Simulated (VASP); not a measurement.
# G0W0 gap of CaF2 (Fluorite) against strain

How does the quasiparticle gap of CaF2 (Fluorite) follow strain, and does the starting functional get the slope right? The cell is of the fluorite type, one of the forms listed for this formula. The start is a cell from a database of measured crystal structures.

Method: PBE; plane waves and PAW (Ca_sv, F), in the first sound run; inputs show where later runs differ, in VASP 6.6.1.

**1. Starting point**

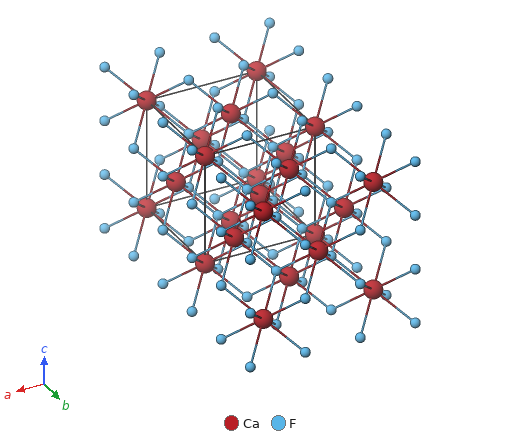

The starting structure, seen from a free direction (calcium red, fluorine blue). 1×2×1 cells are drawn. This picture shows the conventional cell, with its axes. Some periodic images of atoms are drawn too.

Structure file:

```cif
data_structure
_symmetry_space_group_name_H-M 'Fm-3m'
_symmetry_Int_Tables_number 225
_cell_length_a 5.4620
_cell_length_b 5.4620
_cell_length_c 5.4620
_cell_angle_alpha 90.000
_cell_angle_beta 90.000
_cell_angle_gamma 90.000
_cell_volume 162.95
loop_
_atom_site_label
_atom_site_type_symbol
_atom_site_symmetry_multiplicity
_atom_site_Wyckoff_symbol
_atom_site_fract_x
_atom_site_fract_y
_atom_site_fract_z
_atom_site_occupancy
Ca1 Ca 4 a 0.00000 0.00000 0.00000 1
F1 F 8 c 0.25000 0.25000 0.75000 1
```

**2. Relaxation**

The atoms are relaxed first inside the given cell, which is kept (ISIF = 2), since band edges depend on the positions.

The input, INCAR:

```
SYSTEM = CaF2
PREC = Accurate
ENCUT = 520
EDIFF = 1E-06
NELM = 100
ISMEAR = 0
SIGMA = 0.05
LREAL = .FALSE.
ALGO = Normal
GGA = PE
NBANDS = 18
LWAVE = .FALSE.
LCHARG = .FALSE.
KPAR = 8
IBRION = 2
NSW = 60
ISIF = 2
EDIFFG = -0.01
```

The input, POSCAR:

```
CaF2
1.0
    0.0000000000      2.7310000000      2.7310000000
    2.7310000000      0.0000000000      2.7310000000
    2.7310000000      2.7310000000      0.0000000000
Ca F
1 2
Direct
    0.0000000000      0.0000000000      0.0000000000
    0.7500000000      0.7500000000      0.7500000000
    0.2500000000      0.2500000000      0.2500000000
```

The input, KPOINTS:

```
Automatic mesh
0
Gamma
7 7 7
0 0 0
```

The projector-augmented-wave data sets are Ca_sv and F (PBE family, release 64).

The run is started by

```sh
mpirun -np 8 vasp_std
```

What it wrote:

```text
[banner, memory and clock lines left out]
running    8 mpi-ranks, on    1 nodes
 distrk:  each k-point on    1 cores,    8 groups
 distr:  one band on    1 cores,    1 groups

 POSCAR found type information on POSCAR CaF
 POSCAR found :  2 types and       3 ions
|                                                                             |
|           W    W    AA    RRRRR   N    N  II  N    N   GGGG   !!!           |
|           W    W   A  A   R    R  NN   N  II  NN   N  G    G  !!!           |
|           W    W  A    A  R    R  N N  N  II  N N  N  G       !!!           |
|           W WW W  AAAAAA  RRRRR   N  N N  II  N  N N  G  GGG   !            |
|           WW  WW  A    A  R   R   N   NN  II  N   NN  G    G                |
|           W    W  A    A  R    R  N    N  II  N    N   GGGG   !!!           |
|                                                                             |
|     For optimal performance we recommend to set                             |
|       NCORE = 2 up to number-of-cores-per-socket                            |
|     NCORE specifies how many cores store one orbital (NPAR=cpu/NCORE).      |
|     This setting can greatly improve the performance of VASP for DFT.       |
|     The default, NCORE=1 might be grossly inefficient on modern             |
|     multi-core architectures or massively parallel machines. Do your        |
|     Unfortunately you need to use the default for GW and RPA                |
|     calculations (for HF NCORE is supported but not extensively tested      |
|     yet).                                                                   |
|                                                                             |

 LDA part: xc-table for (Slater+PW92), standard interpolation
 POSCAR, INCAR and KPOINTS ok, starting setup
 FFT: planning ... GRIDC
 FFT: planning ... GRID_SOFT
 FFT: planning ... GRID
 WAVECAR not read
 entering main loop
       N       E                     dE             d eps       ncg     rms          rms(c)
DAV:   1     0.225405871529E+03    0.22541E+03   -0.13987E+04   720   0.137E+03
DAV:   2    -0.732021418617E+01   -0.23273E+03   -0.22733E+03   874   0.365E+02
DAV:   3    -0.182326334015E+02   -0.10912E+02   -0.10879E+02   780   0.846E+01
DAV:   4    -0.186299597416E+02   -0.39733E+00   -0.39702E+00  1168   0.128E+01
DAV:   5    -0.186329785761E+02   -0.30188E-02   -0.30187E-02   808   0.126E+00    0.801E+00
DAV:   6    -0.173033704928E+02    0.13296E+01   -0.60532E+00   748   0.170E+01    0.305E+00
DAV:   7    -0.173056959285E+02   -0.23254E-02   -0.15360E-01   854   0.357E+00    0.169E+00
DAV:   8    -0.173246232092E+02   -0.18927E-01   -0.38075E-02   838   0.214E+00    0.185E-01
DAV:   9    -0.173280775811E+02   -0.34544E-02   -0.76692E-03   884   0.638E-01    0.135E-01
DAV:  10    -0.173288474096E+02   -0.76983E-03   -0.14338E-03   812   0.298E-01    0.181E-02
DAV:  11    -0.173288719232E+02   -0.24514E-04   -0.64261E-05   914   0.656E-02    0.131E-02
DAV:  12    -0.173288768822E+02   -0.49590E-05   -0.15372E-05   912   0.387E-02    0.369E-03
DAV:  13    -0.173288768005E+02    0.81736E-07   -0.44077E-06   908   0.171E-02
   1 F= -.17328877E+02 E0= -.17328877E+02  d E =-.173289E+02
 curvature:   0.00 expect dE= 0.000E+00 dE for cont linesearch  0.000E+00
 trial: gam= 0.00000 g(F)=  0.110E-47 g(S)=  0.000E+00 ort = 0.000E+00 (trialstep = 0.100E+01)
 search vector abs. value=  0.100E-09
 reached required accuracy - stopping structural energy minimisation
```

Elapsed: 2.6 s, on 8 MPI ranks of Intel Xeon 6975P-C (Granite Rapids), shared host; peak memory 1.4 GiB; 16 s of CPU time.

Lines that name or quote the potential files are left out of all logs, and their timing lines are given in words.

From OUTCAR (step 2):

```text
ion  position               nearest neighbor table
   1  0.000  0.000  0.000-   2 2.37   2 2.37   2 2.37   2 2.37   3 2.37   3 2.37   3 2.37   3 2.37

  LATTYP: Found a face centered cubic cell.
 ALAT       =     5.4620000000

 Subroutine GETGRP returns: Found 48 space group operations
 (whereof 48 operations were pure point group operations)

The static configuration has the point symmetry O_h .

 Found     20 irreducible k-points:

   k-points           NKPTS =     20   k-points in BZ     NKDIM =     20   number of bands    NBANDS=     18

   dimension x,y,z NGX =    30 NGY =   30 NGZ =   30
   dimension x,y,z NGXF=    60 NGYF=   60 NGZF=   60

   ENCUT  =  520.0 eV  38.22 Ry    6.18 a.u.   7.18  7.18  7.18*2*pi/ulx,y,z

   NELECT =      24.0000    total number of electrons

 k-points in reciprocal lattice and weights: Automatic mesh
   0.00000000  0.00000000  0.00000000       0.003
   0.14285714  0.00000000  0.00000000       0.023
   0.28571429  0.00000000  0.00000000       0.023
   0.42857143  0.00000000  0.00000000       0.023
   0.14285714  0.14285714  0.00000000       0.017
   0.28571429  0.14285714  0.00000000       0.070
   0.42857143  0.14285714  0.00000000       0.070
  -0.42857143  0.14285714  0.00000000       0.070
  -0.28571429  0.14285714  0.00000000       0.070
[...]
-0.42857143  0.42857143  0.14285714       0.070
  -0.28571429  0.42857143  0.14285714       0.070

 average (electrostatic) potential at core
       1 -45.8273       2 -76.8406       3 -76.8406

 E-fermi :  -0.7524

 k-point     1 :       0.0000    0.0000    0.0000
  band No.  band energies     occupation
    ...
      8      -3.0780      2.00000
      9      -3.0780      2.00000
     10      -1.2247      2.00000
     11      -1.2247      2.00000
     12      -1.2247      2.00000
     13       6.3097      0.00000
     14       8.1962      0.00000
     15       8.1962      0.00000
     16      10.2584      0.00000
     17      10.2584      0.00000
    ...

 k-point     2 :       0.1429    0.0000    0.0000
  band No.  band energies     occupation
    ...
      8      -2.9872      2.00000
      9      -2.9144      2.00000
     10      -1.4541      2.00000
     11      -1.3168      2.00000
     12      -1.3168      2.00000
     13       6.8209      0.00000
     14       8.2382      0.00000
     15       8.2382      0.00000
     16      10.0713      0.00000
     17      10.2071      0.00000
    ...

 k-point     3 :       0.2857    0.0000    0.0000
  band No.  band energies     occupation
    ...
      8      -2.7589      2.00000
      9      -2.5556      2.00000
     10      -1.8904      2.00000
     11      -1.5399      2.00000
     12      -1.5399      2.00000
     13       7.8785      0.00000
     14       8.3306      0.00000
     15       8.3306      0.00000
     16       9.8399      0.00000
     17      10.0920      0.00000
    ...

  Total        0.6460102      0.6460102      0.6460102      0.0000000      0.0000000     -0.0000000
  in kB       25.4070867     25.4070867     25.4070867      0.0000000      0.0000000     -0.0000000
  external PRESSURE =      25.4070867 kB  Pullay stress =       0.0000000 kB

  energy-cutoff  :      520.00
  volume of cell :       40.74
      direct lattice vectors                 reciprocal lattice vectors
     0.000000000  2.731000000  2.731000000    -0.183083120  0.183083120  0.183083120
     2.731000000  0.000000000  2.731000000     0.183083120 -0.183083120  0.183083120
     2.731000000  2.731000000  0.000000000     0.183083120  0.183083120 -0.183083120

 POSITION                                       TOTAL-FORCE (eV/Angst)
 -----------------------------------------------------------------------------------
      0.00000      0.00000      0.00000         0.000000      0.000000      0.000000
      4.09650      4.09650      4.09650        -0.000000      0.000000     -0.000000
      1.36550      1.36550      1.36550         0.000000     -0.000000      0.000000
 -----------------------------------------------------------------------------------
    total drift:                                0.000000     -0.000000      0.000000

  FREE ENERGIE OF THE ION-ELECTRON SYSTEM (eV)
  ---------------------------------------------------
  free  energy   TOTEN  =       -17.3288768005 eV

  energy  without entropy=      -17.3288768005  energy(sigma->0) =      -17.32887680

 reached required accuracy - stopping structural energy minimisation

[... 3 further parts left out ...]
```

CONTCAR:

```
CaF2
   1.00000000000000
     0.0000000000000000    2.7309999999999999    2.7309999999999999
     2.7309999999999999    0.0000000000000000    2.7309999999999999
     2.7309999999999999    2.7309999999999999    0.0000000000000000
  Ca              F
     1     2
Direct
     0.0000000000000000    0.0000000000000000    0.0000000000000000
     0.7500000000000000    0.7500000000000000    0.7500000000000000
     0.2500000000000000    0.2500000000000000    0.2500000000000000
```

The run keeps the 48 symmetry operations of its start, so it cannot find a distortion of lower symmetry.

The forces vanish from the start, and no atom moves.

Numbers from this step:

```
free energy (TOTEN) : -17.33 eV
Fermi energy        : -0.7524 eV
pressure            : 2.541 GPa
```

The forces stay under 1e-4 eV/Å.

**3. Ground state**

This step: PBE; plane waves and PAW (Ca_sv_GW, F_GW) (VASP 6.6.1).

The orbitals come from a self-consistent PBE run with a tight EDIFF and a narrow smearing. KPOINTS_OPT adds the bands along a path, which shows whether the mesh holds the band edges.

The input, INCAR:

```
SYSTEM = CaF2
PREC = Accurate
ENCUT = 520
EDIFF = 1E-08
NELM = 100
ISMEAR = 0
SIGMA = 0.01
LREAL = .FALSE.
ALGO = Normal
GGA = PE
NBANDS = 18
LORBIT = 11
LWAVE = .TRUE.
LCHARG = .FALSE.
KPAR = 8
```

POSCAR is that of step 2.

The input, KPOINTS:

```
Automatic mesh
0
Gamma
6 6 6
0 0 0
```

The input, KPOINTS_OPT:

```
Line mode
12
Line-mode
Reciprocal
  0.00000000   0.00000000   0.00000000 GAMMA
  0.50000000   0.00000000   0.50000000 X

  0.50000000   0.00000000   0.50000000 X
  0.50000000   0.25000000   0.75000000 W

  0.50000000   0.25000000   0.75000000 W
  0.37500000   0.37500000   0.75000000 K

  0.37500000   0.37500000   0.75000000 K
  0.00000000   0.00000000   0.00000000 GAMMA

  0.00000000   0.00000000   0.00000000 GAMMA
  0.50000000   0.50000000   0.50000000 L

  0.50000000   0.50000000   0.50000000 L
  0.62500000   0.25000000   0.62500000 U

  0.62500000   0.25000000   0.62500000 U
  0.50000000   0.25000000   0.75000000 W

  0.50000000   0.25000000   0.75000000 W
  0.50000000   0.50000000   0.50000000 L

  0.50000000   0.50000000   0.50000000 L
  0.37500000   0.37500000   0.75000000 K

  0.62500000   0.25000000   0.62500000 U
  0.50000000   0.00000000   0.50000000 X
```

PAW data sets: Ca_sv_GW and F_GW (PBE family, release 64).

The run is started by

```sh
mpirun -np 8 vasp_std
```

What it wrote:

```text
[banner, memory and clock lines left out]
running    8 mpi-ranks, on    1 nodes
 distrk:  each k-point on    1 cores,    8 groups
 distr:  one band on    1 cores,    1 groups

 POSCAR found type information on POSCAR CaF
 POSCAR found :  2 types and       3 ions
 [... a notice as in an earlier step ...]

 LDA part: xc-table for (Slater+PW92), standard interpolation
 POSCAR, INCAR and KPOINTS ok, starting setup
 FFT: planning ... GRIDC
 FFT: planning ... GRID_SOFT
 FFT: planning ... GRID
 WAVECAR not read
 entering main loop
       N       E                     dE             d eps       ncg     rms          rms(c)
DAV:   1     0.326990623053E+03    0.32699E+03   -0.12631E+04   576   0.136E+03
DAV:   2     0.102128183844E+01   -0.32597E+03   -0.31233E+03   834   0.504E+02
DAV:   3    -0.249906650302E+02   -0.26012E+02   -0.25816E+02   822   0.164E+02
DAV:   4    -0.255443302972E+02   -0.55367E+00   -0.55207E+00   912   0.243E+01
DAV:   5    -0.255580425710E+02   -0.13712E-01   -0.13710E-01   886   0.312E+00    0.108E+01
DAV:   6    -0.225037000203E+02    0.30543E+01   -0.10567E+01   934   0.269E+01    0.927E+00
DAV:   7    -0.223571989840E+02    0.14650E+00   -0.27875E-01   926   0.520E+00    0.465E+00
DAV:   8    -0.223009292224E+02    0.56270E-01   -0.11853E-01   974   0.400E+00    0.126E+00
DAV:   9    -0.223029449751E+02   -0.20158E-02   -0.90200E-03   936   0.977E-01    0.240E-01
DAV:  10    -0.223034661913E+02   -0.52122E-03   -0.25808E-03   712   0.695E-01    0.422E-02
DAV:  11    -0.223036092462E+02   -0.14305E-03   -0.15057E-04   766   0.145E-01    0.309E-02
DAV:  12    -0.223036140422E+02   -0.47959E-05   -0.15721E-05   706   0.381E-02    0.409E-03
DAV:  13    -0.223036157838E+02   -0.17416E-05   -0.33521E-06   832   0.164E-02    0.245E-03
DAV:  14    -0.223036158055E+02   -0.21697E-07   -0.43715E-07   710   0.666E-03    0.145E-03
DAV:  15    -0.223036158196E+02   -0.14120E-07   -0.13189E-08   726   0.113E-03    0.426E-04
DAV:  16    -0.223036158214E+02   -0.18158E-08   -0.11949E-09   514   0.404E-04
   1 F= -.22303616E+02 E0= -.22303616E+02  d E =-.201384E-24
 Start KPOINTS_OPT (optional k-point list driver)
k-point batch [1-16\120]
       N       E                     dE             ncg
DAV:   1     0.146426709462E+04   -0.80071E+04      576
DAV:   2    -0.318245597746E+04   -0.46467E+04      686
DAV:   3    -0.385718384845E+04   -0.67473E+03      892
DAV:   4    -0.387542856332E+04   -0.18245E+02      840
DAV:   5    -0.387570787825E+04   -0.27931E+00      840
DAV:   6    -0.387571018108E+04   -0.23028E-02      832
DAV:   7    -0.387571020754E+04   -0.26464E-04      844
DAV:   8    -0.387571020784E+04   -0.29494E-06      800
DAV:   9    -0.387571020784E+04   -0.25707E-08      666
[...]
k-point batch [113-120\120]
       N       E                     dE             ncg
DAV:   1     0.807048406650E+04   -0.65817E+04      288
DAV:   2     0.578302699379E+04   -0.22875E+04      364
DAV:   3     0.545267519443E+04   -0.33035E+03      448
DAV:   4     0.544416706596E+04   -0.85081E+01      416
DAV:   5     0.544407656970E+04   -0.90496E-01      440
DAV:   6     0.544407449305E+04   -0.20766E-02      416
DAV:   7     0.544407447065E+04   -0.22399E-04      448
DAV:   8     0.544407447024E+04   -0.40771E-06      384
DAV:   9     0.544407447024E+04   -0.28213E-08      380
 writing wavefunctions
```

It took 6.6 s on 8 MPI ranks; peak memory 1.4 GiB.

Parts of OUTCAR (step 3):

```text
The static configuration has the point symmetry O_h .

 Found     16 irreducible k-points:

   k-points           NKPTS =     16   k-points in BZ     NKDIM =     16   number of bands    NBANDS=     18

   NELECT =      24.0000    total number of electrons

 E-fermi :   1.0596

 k-point     1 :       0.0000    0.0000    0.0000
  band No.  band energies     occupation
    ...
      8      -1.1117      2.00000
      9      -1.1117      2.00000
     10       0.7390      2.00000
     11       0.7390      2.00000
     12       0.7390      2.00000
     13       8.2874      0.00000
     14      10.1642      0.00000
     15      10.1642      0.00000
     16      12.2203      0.00000
     17      12.2204      0.00000
    ...

 k-point     2 :       0.1667    0.0000    0.0000
  band No.  band energies     occupation
    ...
      8      -0.9906      2.00000
      9      -0.8969      2.00000
     10       0.4388      2.00000
     11       0.6138      2.00000
     12       0.6138      2.00000
     13       8.9591      0.00000
     14      10.2195      0.00000
     15      10.2195      0.00000
     16      11.9823      0.00000
     17      12.1522      0.00000
    ...

  Total       -0.3047610     -0.3047610     -0.3047610      0.0000000      0.0000000      0.0000000
  in kB      -11.9860156    -11.9860156    -11.9860156      0.0000000      0.0000000      0.0000000
  external PRESSURE =     -11.9860156 kB  Pullay stress =       0.0000000 kB

 POSITION                                       TOTAL-FORCE (eV/Angst)
 -----------------------------------------------------------------------------------
      0.00000      0.00000      0.00000         0.000000      0.000000      0.000000
      4.09650      4.09650      4.09650         0.000000      0.000000      0.000000
      1.36550      1.36550      1.36550        -0.000000     -0.000000     -0.000000
 -----------------------------------------------------------------------------------
    total drift:                                0.000000     -0.000000      0.000000

  FREE ENERGIE OF THE ION-ELECTRON SYSTEM (eV)
  ---------------------------------------------------
  free  energy   TOTEN  =       -22.3036158214 eV

  energy  without entropy=      -22.3036158214  energy(sigma->0) =      -22.30361582

 total charge
# of ion       s       p       d       tot
------------------------------------------
    1        2.128   5.933   0.238   8.299
    2        1.685   4.179   0.000   5.864
    3        1.685   4.179   0.000   5.864
--------------------------------------------------
tot          5.498  14.290   0.238  20.027

[... 6 parts as in an earlier step ...]

[... 6 further parts left out ...]
```

This step gave:

```yaml
free_energy_toten: -22.30 eV
fermi_energy: 1.060 eV
pressure: -1.199 GPa
least_gap_on_mesh_and_path: 7.297 eV
least_direct_gap_on_mesh_and_path: 7.548 eV
```

The highest empty bands on the path are converged less tightly, to about 0.1 eV. The electronic bands at the labelled points (eV, zero at the valence-band top; v1 is the highest filled band, c1 the lowest empty one):

```tsv
point	v4	v3	v2	v1	c1	c2	c3	c4
Γ	-2.10	-0.25	-0.25	-0.25	7.30	9.17	9.17	11.23
X	-1.65	-0.36	-0.36	0.00	8.13	9.52	10.09	10.87
W	-1.04	-1.04	-0.27	-0.09	8.45	9.75	9.94	9.94
K	-1.51	-0.64	-0.44	-0.10	8.38	9.71	9.82	10.34
Γ	-2.10	-0.25	-0.25	-0.25	7.30	9.17	9.17	11.23
L	-1.28	-1.24	-0.84	-0.84	9.39	9.39	9.75	10.73
U	-1.51	-0.64	-0.44	-0.10	8.38	9.71	9.82	10.34
W	-1.04	-1.04	-0.27	-0.09	8.45	9.75	9.94	9.94
L	-1.28	-1.24	-0.84	-0.84	9.39	9.39	9.75	10.73
K	-1.51	-0.64	-0.44	-0.10	8.38	9.71	9.82	10.34
jump to U	-1.51	-0.64	-0.44	-0.10	8.38	9.71	9.82	10.34
X	-1.65	-0.36	-0.36	0.00	8.13	9.52	10.09	10.87
```

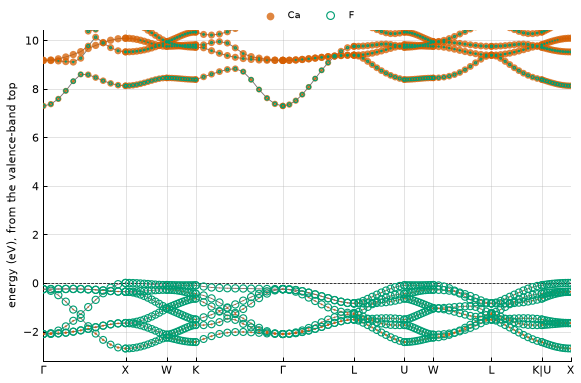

Electronic bands along the path; dots are coloured as in the legend, and their area grows with the weight.

The cell has a gap of 7.30 eV on mesh and path.

(Part 1 of 4 ends here.)

[Lines on the potential files, build, host, timing and source positions are cut from VASP's logs without a mark.]

[Logs are printed without paths, hosts, clocks, repeated set-up lines and the standing remarks that a program may print on its own settings, such as how far it seeks lower states.]

[Hosts, paths, dates, database ids (printed as entryN), source tags and the programs' standing remarks are cut or masked in the printed files.]

[Pressures printed for these runs are not shown converged in the cutoff: they can be off by several GPa and have the wrong sign.]

[In band tables of VASP the shares of atoms and orbitals are scaled to a sum of 1 inside the atoms' spheres.]
